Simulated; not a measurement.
**Magnetic state of Mn3GaC from several starts**

Does Mn3GaC prefer parallel or opposed moments?

Main program and level: unnamed code; PBEsol; plane-wave spin-polarised DFT, collinear, default PAW files, self-consistent single point.

**1. Set-up**

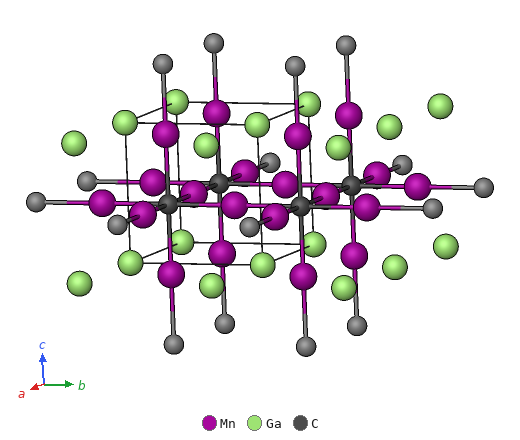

The starting structure, seen slightly off an axis (manganese purple, gallium green, carbon dark grey). 2×2×1 cells are drawn. Some periodic images of atoms are drawn too.

**2. Start 1: ferro +++**

The first start has every moment pointing the same way.

Input file input.yaml:

```yaml
crystal:
  lattice:
    - [3.896, 0.0, 0.0]
    - [0.0, 3.896, 0.0]
    - [0.0, 0.0, 3.896]
  atoms:
    - { symbol: Mn, position: [0.0, 0.5, 0.5], spin: 3.5 }
    - { symbol: Mn, position: [0.5, 0.0, 0.5], spin: 3.5 }
    - { symbol: Mn, position: [0.5, 0.5, 0.0], spin: 3.5 }
    - { symbol: Ga, position: [0.0, 0.0, 0.0] }
    - { symbol: C, position: [0.5, 0.5, 0.5] }
magnetization:
  spin_polarized: true
kpoints:
  mp_grid: { grid: [10, 10, 10] }
hamiltonian:
  xc: pbesol
scf:
  occupations: { method: fermi_dirac, width: 0.15 }
  lower_state_search: "off"
checkpoint:
  write: ground.run
  compress: false
  write_wavefunctions: false
  write_every: 100000
```

Command:

```sh
dft run input.yaml --threads 8 --pin off --max-ram 15360MiB --backend cpu --events-out ev --progress --plain --runs-dir out
```

Numbers of over 12 decimals in the logs are rounded to 6 here.

What it wrote:

```text
band count auto-derived: 45 (N_el = 62.0; filled up to band 31; 44 by the electrons, moments and atoms)
Engine: dft, aarch64-unknown-linux-gnu
Pseudopotentials: kind: paw
Pseudopotential: Mn, paw, valence charge 15, recommended cutoff 420 eV (normal), Mn.paw
Pseudopotential: Ga, paw, valence charge 13, recommended cutoff 420 eV (normal), Ga.paw
Pseudopotential: C, paw, valence charge 4, recommended cutoff 420 eV (normal), C.paw
Functional definition: PBEsol
  exchange = pbesol_x
  correlation = pbesol_c
Crystal: 5 atoms, lattice volume = 59.137 Å³
Basis set: ecut = 420 eV, 1189 PW (Γ)
Bands: 45, of which v1, the nominal top of the filled ones, is band 31 counted from 1 (30 counted from 0)
Symmetry: 48 space group operations
Space group: Pm-3m (ITA 221), of the structure as read, at distance tolerance 3.9e-5 Å
Magnetic group: BNS 221.92 (UNI 1594), of the structure as read, at distance tolerance 3.9e-5 Å
k-points: 56 of 1000
Non-local potential: Mn, projectors of the file, l = 0: 3, l = 1: 2, l = 2: 3, l = 3: 1
Non-local potential: Ga, projectors of the file, l = 0: 2, l = 1: 2, l = 2: 3, l = 3: 1
Non-local potential: C, projectors of the file, l = 0: 2, l = 1: 2, l = 2: 1
PAW form: soft (Blöchl's): semilocal exchange-correlation on the pseudo side does not see the compensation charge
PAW frozen core: Mn, regenerated for the run's functional, and the local potential with it (the file was generated under x = pbe(κ = 0.804, μ = 0.219515), c = pbe(β = 0.066725))
PAW frozen core: Ga, regenerated for the run's functional, and the local potential with it (the file was generated under x = pbe(κ = 0.804, μ = 0.219515), c = pbe(β = 0.066725))
PAW frozen core: C, regenerated for the run's functional, and the local potential with it (the file was generated under x = pbe(κ = 0.804, μ = 0.219515), c = pbe(β = 0.066725))
PAW one-centre angular grid: Mn, 590 points (default); XC on 64 Gauss nodes
PAW one-centre angular grid: Ga, 590 points (default); XC on 64 Gauss nodes
PAW one-centre angular grid: C, 110 points (default); XC on 64 Gauss nodes
Initial density: superposition of atomic densities (chi_scale 0.1, normalization cell, long waves kept (reshape's long-wave potential 0.01 eV rms))
Starting moments: Σ|m| = 10.5 μB on 3 of 5 sites
Initial wavefunctions: pseudopotential atomic-orbital guess
Functional: x = pbesol(κ = 0.804, μ = 0.123457), c = pbesol(β = 0.046)
SCF iter   1: F=—  HF=-15597.115272 eV  |F-HF|=—  |Δ(HF+E_count)|=         —  Δρ=5.07e-2 (↑4.38e-2 ↓5.07e-2)  dr2=3.77e0  dr2_m=7.72e-1  M=8.216 μB ∫|m|=8.822 μB  β_m=0.30  ethr=3.10e-3  ⟨swp⟩=5.8  Hψ=17048  notcnv=0  defer=10
preconditioner: auto → Kerker (q_TF=auto, 2.750 Å⁻¹)  [metal: Δε(μ)=0.015 eV  Ē_g=11.207 eV  σ=0.150 eV  W_gap=0.02  n_scr=18 (ndim 8)  ℏωp=29.8 eV  f_vac=0.000  D(μ)=4.22/eV (n_scr^D=32)]
spin=Collinear: Kerker preconditioning applied to the charge; magnetization (m = ρ↑ − ρ↓) channel mixes plain (no charge-response kernel on spin).
SCF iter   2: F=—  HF=-15596.707506 eV  |F-HF|=—  |Δ(HF+E_count)|=   4.08e-1  Δρ=4.55e-2 (↑3.99e-2 ↓4.55e-2)  dr2=1.78e0  dr2_m=7.97e-1  M=8.077 μB ∫|m|=8.766 μB  β_m=0.30  ethr=3.10e-3  ⟨swp⟩=2.0  Hψ=6977  notcnv=0  defer=163
Mixer restart at iter 2: flushing history
spin-set hold released at iteration 2 (the charge has settled, or the pull on large starting moments outlasts its swing): the magnetisation degrees of freedom join the quasi-Newton model from the next iteration; the mixer history was flushed
SCF iter   3: F=—  HF=-15596.620768 eV  |F-HF|=—  |Δ(HF+E_count)|=   8.67e-2  Δρ=3.88e-2 (↑3.55e-2 ↓3.88e-2)  dr2=8.88e-1  dr2_m=6.58e-1  M=7.747 μB ∫|m|=8.496 μB  β_m=0.46  ethr=2.88e-3  ⟨swp⟩=2.1  Hψ=5888  notcnv=0  defer=163
SCF iter   4: F=—  HF=-15596.688628 eV  |F-HF|=—  |Δ(HF+E_count)|=   6.79e-2  Δρ=2.23e-2 (↑2.23e-2 ↓2.15e-2)  dr2=8.62e-2  dr2_m=2.51e-1  M=6.708 μB ∫|m|=7.574 μB  β_m=0.82  ethr=1.43e-3  ⟨swp⟩=2.0  Hψ=6913  notcnv=0  defer=160
SCF iter   5: F=—  HF=-15596.835944 eV  |F-HF|=—  |Δ(HF+E_count)|=   1.47e-1  Δρ=9.24e-3 (↑9.24e-3 ↓5.40e-3)  dr2=6.27e-2  dr2_m=1.65e-2  M=5.535 μB ∫|m|=6.332 μB  β_m=0.75  ethr=1.39e-4  ⟨swp⟩=2.0  Hψ=8975  notcnv=0  defer=158
SCF iter   6: F=—  HF=-15596.805565 eV  |F-HF|=—  |Δ(HF+E_count)|=   3.04e-2  Δρ=4.16e-3 (↑2.49e-3 ↓4.16e-3)  dr2=9.13e-3  dr2_m=3.60e-3  M=5.445 μB ∫|m|=6.203 μB  β_m=0.80  ethr=1.01e-4  ⟨swp⟩=2.0  Hψ=9366  notcnv=0  defer=157
SCF iter   7: F=—  HF=-15596.806212 eV  |F-HF|=—  |Δ(HF+E_count)|=   6.47e-4  Δρ=4.46e-3 (↑4.46e-3 ↓1.14e-3)  dr2=7.36e-3  dr2_m=3.85e-3  M=5.352 μB ∫|m|=6.064 μB  β_m=0.72  ethr=1.47e-5  ⟨swp⟩=2.0  Hψ=9269  notcnv=0  defer=157
SCF iter   8: F=—  HF=-15596.806166 eV  |F-HF|=—  |Δ(HF+E_count)|=   4.68e-5  Δρ=1.37e-3 (↑7.42e-4 ↓1.37e-3)  dr2=1.81e-3  dr2_m=1.40e-4  M=5.264 μB ∫|m|=5.947 μB  β_m=0.80  ethr=1.19e-5  ⟨swp⟩=2.0  Hψ=8216  notcnv=0  defer=157
SCF iter   9: F=—  HF=-15596.806119 eV  |F-HF|=—  |Δ(HF+E_count)|=   4.61e-5  Δρ=4.90e-4 (↑2.62e-4 ↓4.90e-4)  dr2=2.09e-4  dr2_m=2.45e-5  M=5.212 μB ∫|m|=5.885 μB  β_m=0.90  ethr=2.92e-6  ⟨swp⟩=1.7  Hψ=5967  notcnv=0  defer=157
SCF iter  10: F=—  HF=-15596.806126 eV  |F-HF|=—  |Δ(HF+E_count)|=   6.22e-6  Δρ=2.11e-4 (↑2.11e-4 ↓8.57e-5)  dr2=4.29e-5  dr2_m=3.98e-6  M=5.182 μB ∫|m|=5.849 μB  β_m=0.95  ethr=3.37e-7  ⟨swp⟩=2.9  Hψ=8218  notcnv=0  defer=157
SCF iter  11: F=—  HF=-15596.806117 eV  |F-HF|=—  |Δ(HF+E_count)|=   8.45e-6  Δρ=4.72e-5 (↑4.72e-5 ↓3.75e-5)  dr2=2.92e-6  dr2_m=8.65e-8  M=5.178 μB ∫|m|=5.845 μB  β_m=0.86  ethr=6.92e-8  ⟨swp⟩=1.5  Hψ=5128  notcnv=0  defer=157
SCF iter  12: F=—  HF=-15596.806117 eV  |F-HF|=—  |Δ(HF+E_count)|=   7.31e-7  Δρ=1.85e-5 (↑1.85e-5 ↓6.10e-6)  dr2=1.34e-7  dr2_m=5.27e-8  M=5.178 μB ∫|m|=5.845 μB  β_m=0.93  ethr=4.72e-9  ⟨swp⟩=2.2  Hψ=6314  notcnv=0  defer=157
SCF iter  13: F=-15596.806117 eV  HF=-15596.806117 eV  |F-HF|=6.31e-9  |Δ(HF+E_count)|=   3.12e-8  Δρ=4.35e-6 (↑4.35e-6 ↓1.97e-6)  dr2=9.89e-9  dr2_m=2.84e-9  M=5.179 μB ∫|m|=5.846 μB  ethr=1.61e-10  ⟨swp⟩=2.6  Hψ=9433  notcnv=0
SCF 1 converged in 13 iterations: F = -15596.806117 eV  dr2 = 9.89e-9
  greatest PAW one-centre occupation: 1.000 electrons in one spin orbital (limit 2), on the Mn atom at site 1 (counted from 0), in its partial waves of l = 1
SCF converged after 13 iterations
Magnetization: 5.1789 μB (33.5894 up, 28.4106 down)
Absolute magnetization: 5.8368 μB (∫|ρ↑−ρ↓|, with the PAW one-centre terms)
Spin contamination: 0.0943 ħ² per cell (⟨S²⟩ above its minimum at these occupations)
Per-site moments (μB) at R_I (Å): [(1.582998, 0.80355), (1.582998, 0.80355), (1.582998, 0.80355), (-0.104692, 1.136391), (-0.141481, 0.80355)]
Free energy (F): -15596.806117 eV
Harris-Foulkes:  -15596.806117 eV  (|F-HF|=6.31e-9)
Internal energy: -15596.434806 eV  (E = F + TS)
E sigma→0 (E₀):  -15596.620461 eV
Entropy (-TS):   -0.371311 eV (-74.262 meV/atom)
Fermi energy:    15.306575 eV
--- Per-component energies (eV) ---
  E_band       = -629.835347
  E_kinetic    = 1124.565231
  E_local      = -7231.156044  (includes V_loc(G=0)·N_el)
  E_nonlocal   = 1178.474109
  E_hartree    = 3081.676342
  E_xc         = -456.899439
  E_vxc        = -555.562245  (∫ρ·V_xc dr)
  E_paw        = -5854.485589  (= ΣΔE_a)
  E_vpaw       = -1309.502961  (= ΣTr[D̂ρ^β])
  E_aug_tail   = -0.000083  (compensation charges beyond the density's cutoff)
  E_ewald      = -7440.002362
  E_core_change = 1.393029  (= ΣΔE_core)
  E_smearing   = -0.371311  (= −TS)
  E_closure    = -0.000000  (closes the sum)
  Σ components = -15596.806117   (vs F -15596.806117, Δ=0.00e0)
```

Run time: 3.2 s. Hardware: 8 threads of Arm Neoverse V2, shared host; peak memory 0.56 GiB.

Site moment by atom:

| atom | site moment (μB) |
| --- | --- |
| Mn1 | 1.58 |
| Mn2 | 1.58 |
| Mn3 | 1.58 |
| Ga4 | -0.10 |
| C5 | -0.14 |

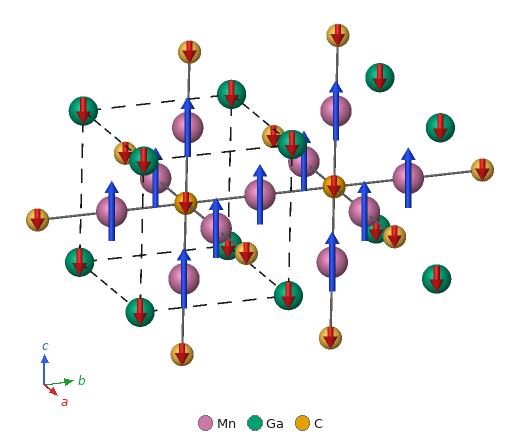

Site moment as arrows, the longest 1.58 μB. Up and down stand for the sign. Arrows give size and sign along the axis of quantisation, drawn up and down the page. Each arrow also spans its atom, so small moments look longer than they are. The two directions have two colours. 1×2×1 cells are drawn. Some periodic images of atoms are drawn too.

The run ends ferromagnetic, with moments up to 1.58 μB.

**3. Start 2: antiferro q=(0,0,1/2) +−+−+−**

Wavevectors q are in fractions of the reciprocal vectors of the first cell as typed.

Opposed moments come next; the k mesh has the same density, so that energies compare.

The cell is doubled to 10 atoms to hold this order.

input.yaml, the sections that differ from step 2:

```yaml
crystal:
  lattice:
    - [3.896, 0.0, 0.0]
    - [0.0, 3.896, 0.0]
    - [0.0, 0.0, 7.792]
  atoms:
    - { symbol: Mn, position: [0.0, 0.5, 0.25], spin: 3.5 }
    - { symbol: Mn, position: [0.0, 0.5, 0.75], spin: -3.5 }
    - { symbol: Mn, position: [0.5, 0.0, 0.25], spin: 3.5 }
    - { symbol: Mn, position: [0.5, 0.0, 0.75], spin: -3.5 }
    - { symbol: Mn, position: [0.5, 0.5, 0.0], spin: 3.5 }
    - { symbol: Mn, position: [0.5, 0.5, 0.5], spin: -3.5 }
    - { symbol: Ga, position: [0.0, 0.0, 0.0] }
    - { symbol: Ga, position: [0.0, 0.0, 0.5] }
    - { symbol: C, position: [0.5, 0.5, 0.25] }
    - { symbol: C, position: [0.5, 0.5, 0.75] }
kpoints:
  mp_grid: { grid: [10, 10, 5] }
# magnetization, hamiltonian, scf, checkpoint: as in step 2
```

What it wrote:

```text
[...]
Crystal: 10 atoms, lattice volume = 118.273 Å³
Basis set: ecut = 420 eV, 2355 PW (Γ)
Bands: 88, of which v1, the nominal top of the filled ones, is band 62 counted from 1 (61 counted from 0)
Symmetry: 8 space group operations
[...]
k-points: 63 of 500 (time reversal used)
[...]
Starting moments: Σ|m| = 21 μB on 6 of 10 sites
Starting magnetic order: antiferromagnet; a translation exchanges its spin sublattices: spin-degenerate at every k-point
[...]
SCF iter   1: F=—  HF=-31194.406035 eV  |F-HF|=—  |Δ(HF+E_count)|=         —  Δρ=4.81e-2 (↑4.81e-2 ↓4.81e-2)  dr2=7.90e0  dr2_m=1.60e0  M=0.000 μB ∫|m|=17.586 μB  β_m=0.30  ethr=3.10e-3  ⟨swp⟩=4.7  Hψ=17481  notcnv=0  defer=176
[...]
SCF iter  18: F=-31193.538404 eV  HF=-31193.538404 eV  |F-HF|=8.46e-9  |Δ(HF+E_count)|=   1.06e-8  Δρ=1.72e-6 (↑1.72e-6 ↓1.72e-6)  dr2=1.17e-8  dr2_m=4.50e-10  M=0.000 μB ∫|m|=12.164 μB  ethr=8.06e-11  ⟨swp⟩=2.6  Hψ=9986  notcnv=0
SCF 1 converged in 18 iterations: F = -31193.538404 eV  dr2 = 1.17e-8
[...]
SCF converged after 18 iterations
Magnetization: 0.0000 μB (62.0000 up, 62.0000 down)
Absolute magnetization: 12.1646 μB (∫|ρ↑−ρ↓|, with the PAW one-centre terms)
[...]
Per-site moments (μB) at R_I (Å): [(1.633565, 0.80355), (-1.633565, 0.80355), (1.633565, 0.80355), (-1.633565, 0.80355), (1.715570, 0.80355), (-1.715570, 0.803550), (-0.029140, 1.136391), (0.029140, 1.136391), (-0.081857, 0.80355), (0.081857, 0.803550)]
Free energy (F): -31193.538404 eV
[...]
Internal energy: -31192.797474 eV  (E = F + TS)
E sigma→0 (E₀):  -31193.167939 eV
Entropy (-TS):   -0.740930 eV (-74.093 meV/atom)
Fermi energy:    15.293059 eV
[...]
```

Run time: 15 s. Hardware: 8 threads; peak memory 1.2 GiB; 1.9 min of CPU time.

Site moment by atom:

| atom | site moment (μB) |
| --- | --- |
| Mn1 | 1.63 |
| Mn2 | -1.63 |
| Mn3 | 1.63 |
| Mn4 | -1.63 |
| Mn5 | 1.72 |
| Mn6 | -1.72 |
| Ga7 | -0.03 |
| Ga8 | 0.03 |
| C9 | -0.08 |
| C10 | 0.08 |

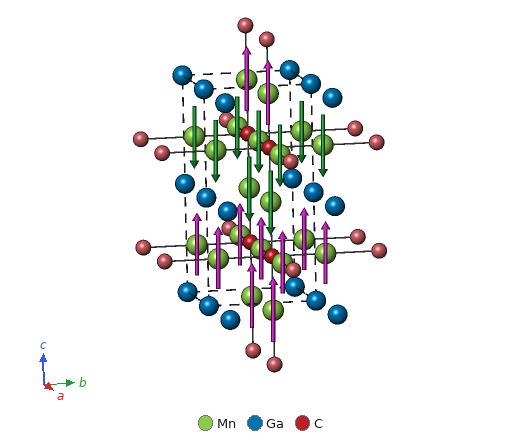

Site moment as arrows, the longest 1.72 μB. Up and down stand for the sign. Arrows give size and sign along the axis of quantisation, drawn up and down the page. The two directions have two colours. 2×1×1 cells are drawn. Some periodic images of atoms are drawn too.

The run ends antiferromagnetic, with moments up to 1.72 μB, 7.38 meV an atom above the first run in free energy.

**4. Run 3 (antiferro q=(0,0,1/2) +−−++−)**

A self-consistent run from these starting moments shows which magnetic state they lead to.

The cell is doubled to 10 atoms to hold this order.

Edit input.yaml of step 3 so:

```diff
@@ -8,4 +8,4 @@
     - { symbol: Mn, position: [0.0, 0.5, 0.75], spin: -3.5 }
-    - { symbol: Mn, position: [0.5, 0.0, 0.25], spin: 3.5 }
-    - { symbol: Mn, position: [0.5, 0.0, 0.75], spin: -3.5 }
+    - { symbol: Mn, position: [0.5, 0.0, 0.25], spin: -3.5 }
+    - { symbol: Mn, position: [0.5, 0.0, 0.75], spin: 3.5 }
     - { symbol: Mn, position: [0.5, 0.5, 0.0], spin: 3.5 }
```

What it wrote:

```text
[...]
Crystal: 10 atoms, lattice volume = 118.273 Å³
Basis set: ecut = 420 eV, 2355 PW (Γ)
Bands: 88, of which v1, the nominal top of the filled ones, is band 62 counted from 1 (61 counted from 0)
Symmetry: 8 space group operations
[...]
k-points: 63 of 500 (time reversal used)
[...]
Starting moments: Σ|m| = 21 μB on 6 of 10 sites
[...]
Free energy (F): -31193.445222 eV
[...]
Internal energy: -31192.714563 eV  (E = F + TS)
E sigma→0 (E₀):  -31193.079892 eV
Entropy (-TS):   -0.730659 eV (-73.066 meV/atom)
Fermi energy:    15.289980 eV
[...]
[key lines of the parts left out:]
SCF converged after 18 iterations
Magnetization: 0.0000 μB (62.0000 up, 62.0000 down)
```

Wall time 16 s (8 threads); peak memory 1.2 GiB; 2 min of CPU time.

Site moment by atom:

| atom | site moment (μB) |
| --- | --- |
| Mn1 | 1.85 |
| Mn2 | -1.85 |
| Mn3 | -1.85 |
| Mn4 | 1.85 |
| Mn5 | 1.28 |
| Mn6 | -1.28 |
| Ga7 | -0.03 |
| Ga8 | 0.03 |
| C9 | 0.00 |
| C10 | 0.00 |

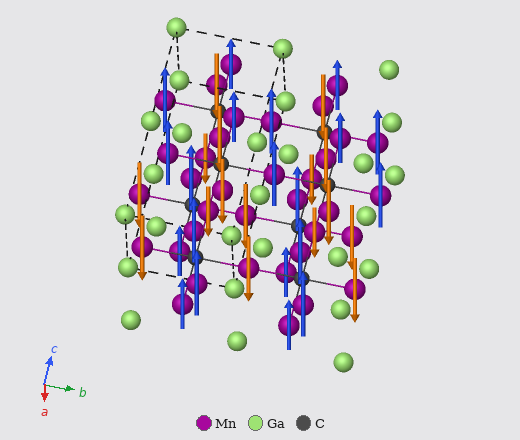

Site moment as arrows, the longest 1.85 μB. Up and down stand for the sign. Arrows give size and sign along the axis of quantisation, drawn up and down the page. The two directions have two colours. 2×2×1 cells are drawn. Some periodic images of atoms are drawn too.

The run ends antiferromagnetic, with moments up to 1.85 μB, 16.7 meV an atom above the first run in free energy.

**5. Start 4: antiferro q=(0,1/2,1/2) +−+−+−**

A self-consistent run from these starting moments shows which magnetic state they lead to.

This order needs a doubled cell of 10 atoms.

This run holds the same structure in another cell (b 3.896 → 7.792 Å, c 7.792 → 5.510 Å, α 90.0 → 45.0°).

input.yaml, the sections that differ from step 4:

```yaml
crystal:
  lattice:
    - [3.896, 0.0, 0.0]
    - [0.0, 7.792, 0.0]
    - [0.0, 3.896, 3.896]
  atoms:
    - { symbol: Mn, position: [0.0, 0.0, 0.5], spin: 3.5 }
    - { symbol: Mn, position: [0.0, 0.5, 0.5], spin: -3.5 }
    - { symbol: Mn, position: [0.5, 0.75, 0.5], spin: 3.5 }
    - { symbol: Mn, position: [0.5, 0.25, 0.5], spin: -3.5 }
    - { symbol: Mn, position: [0.5, 0.25, 0.0], spin: 3.5 }
    - { symbol: Mn, position: [0.5, 0.75, 0.0], spin: -3.5 }
    - { symbol: Ga, position: [0.0, 0.0, 0.0] }
    - { symbol: Ga, position: [0.0, 0.5, 0.0] }
    - { symbol: C, position: [0.5, 0.0, 0.5] }
    - { symbol: C, position: [0.5, 0.5, 0.5] }
kpoints:
  mp_grid: { grid: [10, 5, 10] }
# magnetization, hamiltonian, scf, checkpoint: as in step 4
```

What it wrote:

```text
[...]
Crystal: 10 atoms, lattice volume = 118.273 Å³
Basis set: ecut = 420 eV, 2321 PW (Γ)
Bands: 88, of which v1, the nominal top of the filled ones, is band 62 counted from 1 (61 counted from 0)
Symmetry: 4 space group operations
[...]
k-points: 108 of 500 (time reversal used)
[...]
Starting moments: Σ|m| = 21 μB on 6 of 10 sites
[...]
Per-site moments (μB) at R_I (Å): [(1.991784, 0.80355), (-1.991784, 0.80355), (1.539751, 0.803550), (-1.539751, 0.803550), (1.539751, 0.80355), (-1.539751, 0.80355), (0.00259848, 1.136391), (-0.00259848, 1.136391), (-0.034815, 0.80355), (0.034815, 0.803550)]
Free energy (F): -31193.540640 eV
[...]
Internal energy: -31192.820601 eV  (E = F + TS)
E sigma→0 (E₀):  -31193.180621 eV
Entropy (-TS):   -0.720039 eV (-72.004 meV/atom)
Fermi energy:    15.287353 eV
[...]
[key lines of the parts left out:]
SCF converged after 17 iterations
Magnetization: 0.0000 μB (62.0000 up, 62.0000 down)
```

Run time: 27 s. Hardware: 8 threads; peak memory 1.6 GiB.

The run ends antiferromagnetic, with moments up to 1.99 μB, 7.16 meV an atom above the first run in free energy.

(Part 1 of 2 ends here.)

[Logs and program files are shortened in this print: banners, set-up blocks, solver, clock and traceback lines can be left out without a mark of their own.]

[Logs are printed without paths, hosts, clocks, repeated set-up lines and the standing remarks that a program may print on its own settings, such as how far it seeks lower states.]

[Hosts, paths, dates, database ids (printed as entryN), source tags and the programs' standing remarks are cut or masked in the printed files.]

[Where a cell is said to come from a database of computed structures, the database is the Materials Project.]
